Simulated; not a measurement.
# Field-gradient calculation of Ge

The run: field-gradient calculation of Ge (P6₃/mmc, 4 atoms in the cell). Method and program: DFT, PBE, PAW with the program's default frozen-core files, scalar-relativistic, no spin polarisation.

The structure derives from a Materials Project entry. It belongs to a series of runs on one base structure; here: equal xx and yy strain of +1 %, PAW files. Figures and captions count atoms from 1; the log counts them from 0 in places.

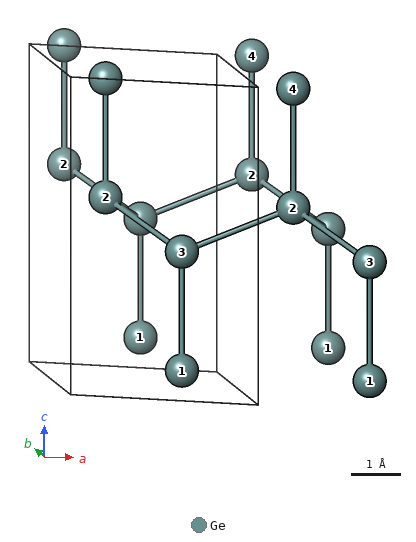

The structure (ball-and-stick view of the cell of the calculation, repeated 2 × 2 × 1, seen slightly off an axis; atoms are numbered from 1 in the order of the input). Near neighbours in the crystal (not all of them lie inside the picture): Ge has 4 Ge at 2.47 Å.

**Input**
```yaml
crystal:
  lattice:
    - [4.0375617016, 0.0, 0.0]
    - [-2.0187808508, 3.4966310029, 0.0]
    - [0.0, 0.0, 6.59937795]
  atoms:
    - { symbol: Ge, position: [0.6666666667, 0.3333333333, 0.06290125] }
    - { symbol: Ge, position: [0.3333333333, 0.6666666667, 0.56290125] }
    - { symbol: Ge, position: [0.6666666667, 0.3333333333, 0.43709875] }
    - { symbol: Ge, position: [0.3333333333, 0.6666666667, 0.93709875] }
kpoints:
  mp_grid: { grid: [11, 11, 6] }
scf:
  occupations: { method: fermi_dirac, width: 0.05 }
hamiltonian:
  xc: pbe
  pseudopotentials: { kind: paw }
output:
  forces: true
  stress: true
  eigenvalues: true
  efg: { contact_densities: true }
  write_density: true
  write_potential: true
  elf: true
  volumetric_format: npy
```

Hardware: 1 thread of Arm Neoverse V1, 24 GiB of memory available, shared host.

Launched with:
```bash
dft run input.yaml --threads 1 --pin off --max-ram 4096MiB --backend cpu --events-out ev --progress --plain --runs-dir out
```

**The program's output**
```
Engine: dft, aarch64-unknown-linux-gnu
Pseudopotentials: kind: paw
Pseudopotential: Ge, paw, valence charge 14, recommended cutoff 420 eV (normal), Ge.paw
Functional definition: PBE
  parameter kappa = 0.804
  parameter beta = 0.06672455060314922
  exchange = pbe_x(kappa = kappa, mu = beta*pi^2/3)
  correlation = pbe_c(beta = beta)
Crystal: 4 atoms, lattice volume = 93.169 Å³
Basis set: ecut = 420 eV, 1811 PW (Γ), exchange–correlation on 54×54×90 points (8 copies of the dense FFT grid, shifted against one another)
Bands: 34, of which v1, the nominal top of the filled ones, is band 28 counted from 1 (27 counted from 0)
Symmetry: 24 space group operations
Space group: P63/mmc (ITA 194), of the structure as read, at distance tolerance 4.5e-5 Å
k-points: 64 of 726
Non-local potential: Ge, projectors of the file, l = 0: 2, l = 1: 2, l = 2: 3, l = 3: 1
PAW form: soft (Blöchl's): semilocal exchange-correlation on the pseudo side does not see the compensation charge
PAW one-centre angular grid: Ge, 590 points (default); XC on 64 Gauss nodes
Initial density: superposition of atomic densities (neutral atoms: chi_scale 0, normalization atom), corrected by the library's trained network
Initial wavefunctions: pseudopotential atomic-orbital guess
Functional: x = pbe(κ = 0.804, μ = 0.2195149727645171), c = pbe(β = 0.06672455060314922)
SCF iter   1: F=—  HF=-17179.852870 eV  |F-HF|=—  |Δ(HF+E_count)|=         —  Δρ=1.20e-3  dr2=1.69e-3  ethr=1.77e-3  ⟨swp⟩=6.1  Hψ=8392  notcnv=0
preconditioner: auto → Resta (q_TF=auto, 2.506 Å⁻¹)  ε∞=2.6  [insulator: Δε(μ)=0.180 eV  Ē_g=22.500 eV  σ=0.050 eV  W_gap=0.70  n_scr=22 (ndim 8)  ℏωp=28.8 eV  f_vac=0.077  D(μ)=0.12/eV (n_scr^D=0)  ε∞_Penn≈2.6]
SCF iter   2: F=—  HF=-17179.851284 eV  |F-HF|=—  |Δ(HF+E_count)|=   1.59e-3  Δρ=9.43e-4  dr2=7.26e-4  ethr=3.01e-6  ⟨swp⟩=2.0  Hψ=4196  notcnv=0
SCF iter   3: F=—  HF=-17179.851124 eV  |F-HF|=—  |Δ(HF+E_count)|=   1.60e-4  Δρ=4.03e-4  dr2=1.81e-4  ethr=1.30e-6  ⟨swp⟩=2.0  Hψ=3848  notcnv=0
SCF iter   4: F=—  HF=-17179.851193 eV  |F-HF|=—  |Δ(HF+E_count)|=   6.90e-5  Δρ=1.61e-4  dr2=1.48e-5  ethr=3.23e-7  ⟨swp⟩=3.0  Hψ=3948  notcnv=0
SCF iter   5: F=—  HF=-17179.851060 eV  |F-HF|=—  |Δ(HF+E_count)|=   1.34e-4  Δρ=2.45e-5  dr2=5.64e-7  ethr=2.64e-8  ⟨swp⟩=2.0  Hψ=3905  notcnv=0
SCF iter   6: F=-17179.851061 eV  HF=-17179.851061 eV  |F-HF|=2.03e-8  |Δ(HF+E_count)|=   1.03e-6  Δρ=3.85e-6  dr2=1.17e-8  ethr=1.79e-10  ⟨swp⟩=10.6  Hψ=13978  notcnv=0
SCF 1 converged in 6 iterations: F = -17179.851061 eV  dr2 = 1.17e-8
  greatest PAW one-centre occupation: 0.998 electrons in one spin orbital (limit 2), on the Ge atom at site 3 (counted from 0), in its partial waves of l = 2
```

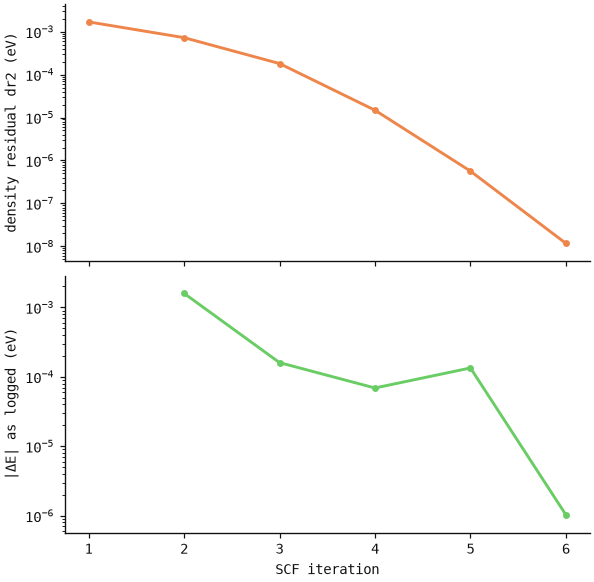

Convergence of the self-consistent field: density residual dr2 and size of the energy change against the SCF iteration. The residual falls at every step.

```
SCF converged after 6 iterations
Free energy (F): -17179.851061 eV
Harris-Foulkes:  -17179.851061 eV  (|F-HF|=2.03e-8)
Internal energy: -17179.849975 eV  (E = F + TS)
E sigma→0 (E₀):  -17179.850518 eV
Entropy (-TS):   -0.001086 eV (-0.272 meV/atom)
Fermi energy:    8.258928 eV
--- Per-component energies (eV) ---
  E_band       = -614.985086
  E_kinetic    = 444.872197
  E_local      = -9978.553689  (includes V_loc(G=0)·N_el)
  E_nonlocal   = 1673.691167
  E_hartree    = 4377.072238
  E_xc         = -301.797153
  E_vxc        = -257.790471  (∫ρ·V_xc dr)
  E_paw        = -8079.276853  (= ΣΔE_a)
  E_vpaw       = -1251.359315  (= ΣTr[D̂ρ^β])
  E_aug_tail   = 0.001273  (compensation charges beyond the density's cutoff)
  E_ewald      = -5315.859154
  E_smearing   = -0.001086  (= −TS)
  E_closure    = 0.000000  (closes the sum)
  Σ components = -17179.851061   (vs F -17179.851061, Δ=0.00e0)
--- Forces (eV/Å), atoms counted from 1 ---
  atom   1  Ge     0.00000000    -0.00000000    -0.09281218
  atom   2  Ge    -0.00000000     0.00000000    -0.09281218
  atom   3  Ge     0.00000000    -0.00000000     0.09281218
  atom   4  Ge    -0.00000000     0.00000000     0.09281218
  max |Σ_I F_I| component: 3.24e-17 eV/Å
--- Stress (GPa, compression-positive) ---
        1.015323       0.000000       0.000000
        0.000000       1.015323       0.000000
        0.000000       0.000000       2.618345
  P = ⅓ Tr σ = 1.5497 GPa (15.497 kbar)
--- PAW observables at the nuclei: V_zz in 10²¹ V/m², potentials from the cell's mean, atoms counted from 1 ---
  atom   1  Ge V_zz =    +0.107798   η = 0.0000   by run symmetry: allowed
            electrostatic potential = -4321.144574 V   contact ρ = 210254.630665 e/Å³
  atom   2  Ge V_zz =    +0.107798   η = 0.0000   by run symmetry: allowed
            electrostatic potential = -4321.144574 V   contact ρ = 210254.630665 e/Å³
  atom   3  Ge V_zz =    +0.107798   η = 0.0000   by run symmetry: allowed
            electrostatic potential = -4321.144574 V   contact ρ = 210254.630665 e/Å³
  atom   4  Ge V_zz =    +0.107798   η = 0.0000   by run symmetry: allowed
            electrostatic potential = -4321.144574 V   contact ρ = 210254.630665 e/Å³
--- Band table (eV; the first three rows and the last of 64) ---
  k-point 0: bands = ["-16.5924", "-16.5924", "-16.5647", "-16.5545", "-16.5545", "-16.5501", "-16.5343", "-16.5343", "-16.4821", "-16.4821", "-16.3708", "-16.3708", "-16.3498", "-16.3388", "-16.3388", "-16.3323", "-16.3193", "-16.3193", "-16.2915", "-16.2915", "-4.3682", "-2.3103", "0.7071", "6.7600", "6.7600", "8.0379", "8.0869", "8.1060", "8.3719", "8.3719", "10.4636", "10.4636", "11.0822", "12.7651"]
  k-point 1: bands = ["-16.5906", "-16.5906", "-16.5635", "-16.5592", "-16.5592", "-16.5507", "-16.5292", "-16.5292", "-16.4857", "-16.4857", "-16.3681", "-16.3681", "-16.3490", "-16.3407", "-16.3407", "-16.3337", "-16.3171", "-16.3171", "-16.2932", "-16.2932", "-4.2846", "-2.5813", "1.1441", "6.5488", "6.8339", "6.8339", "8.1293", "8.1915", "8.1915", "9.2810", "10.6446", "10.6446", "11.1545", "12.5707"]
  k-point 2: bands = ["-16.5853", "-16.5853", "-16.5682", "-16.5682", "-16.5602", "-16.5528", "-16.5188", "-16.5188", "-16.4949", "-16.4949", "-16.3614", "-16.3614", "-16.3464", "-16.3459", "-16.3459", "-16.3375", "-16.3115", "-16.3115", "-16.2978", "-16.2978", "-4.0369", "-3.1183", "2.1741", "4.9818", "7.0495", "7.0495", "7.7991", "7.7991", "8.3990", "9.3001", "11.0626", "11.0626", "12.1126", "12.1126"]
  k-point 63: bands = ["-16.6064", "-16.6064", "-16.5906", "-16.5906", "-16.5244", "-16.5244", "-16.4678", "-16.4678", "-16.4498", "-16.4498", "-16.4180", "-16.4180", "-16.3885", "-16.3885", "-16.3624", "-16.3624", "-16.2903", "-16.2903", "-16.2726", "-16.2726", "-1.4291", "-1.4291", "0.2419", "0.2419", "4.1798", "4.1798", "6.2762", "6.2762", "9.5343", "9.5343", "12.5137", "12.5137", "13.2739", "13.2739"]
```

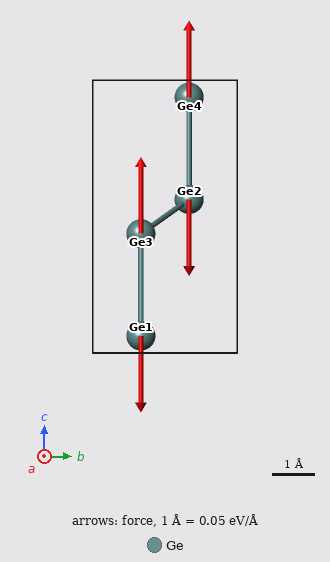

Forces on the atoms as red arrows (ball-and-stick view of the cell of the calculation, along the a axis; atoms are numbered from 1 in the order of the input). The largest act on all 4 Ge atoms (0.09 eV/Å). The geometry is not a stationary point of this energy.

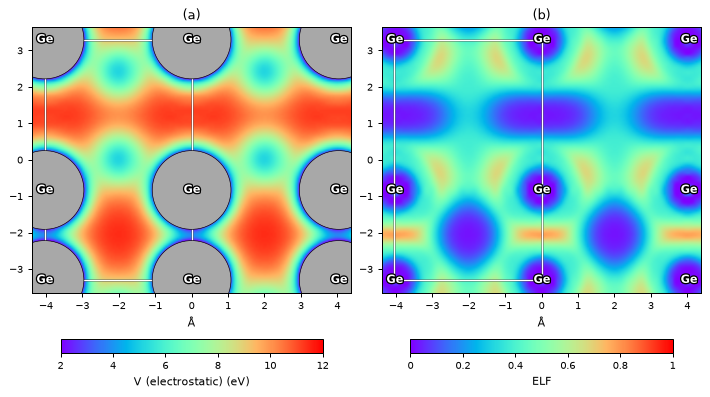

(a) electrostatic potential energy of an electron; (b) ELF on the (100) plane of the conventional cell. Grey discs, where drawn, cover atomic cores. Outside the cores the potential energy rises away from the atoms and is highest about 2.3 Å from the nearest atoms; outside the discs it spans about 9 eV, and its zero is arbitrary. The fields are those of the smooth PAW valence density.

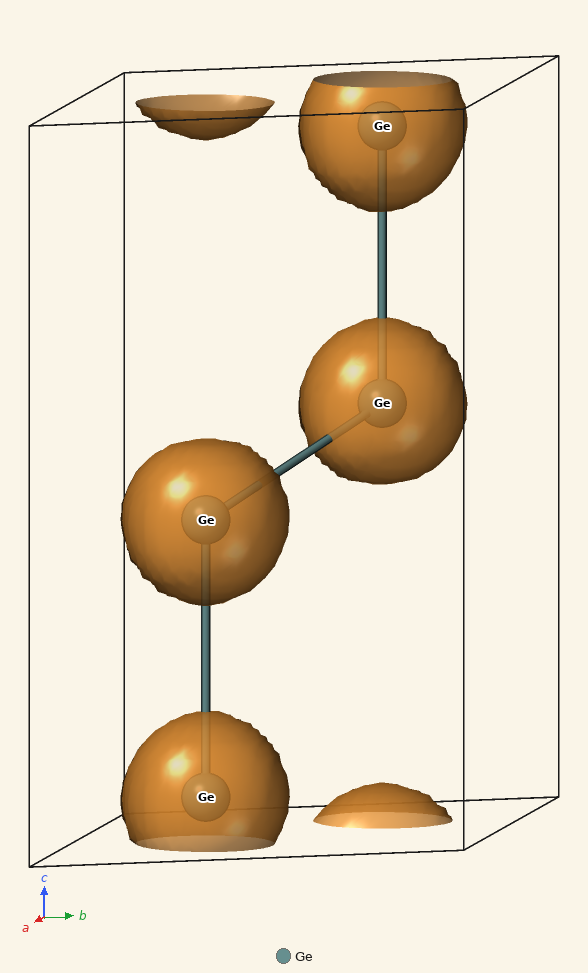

Isosurface of the valence pseudo-density at 1 e/Å³ (orange), seen at an oblique angle. Sticks mark near contacts. The outline is the cell set on symmetry axes. At this value the density breaks into separate islands; it holds about 70 % of the electrons treated as valence (semicore included). It is pinched off along the Ge–Ge (2.47 Å) contacts. On the grid the lowest density along these lines, outside the cores, is 0.48 e/Å³ (Ge–Ge, 2.47 Å).

**Summary**

```csv
quantity,value
outcome,converged
space group (tolerance 0.01 Å),P6₃/mmc (194)
electrons treated,56
free energy,−17179.8511 eV
Fermi energy,8.259 eV
pressure,1.55 GPa
field gradient V_zz (10²¹ V/m²),"Ge 0.11, Ge 0.11, Ge 0.11, Ge 0.11"
largest force (length of the vector),0.093 eV/Å
wall time,13 s
peak memory,0.45 GiB
```
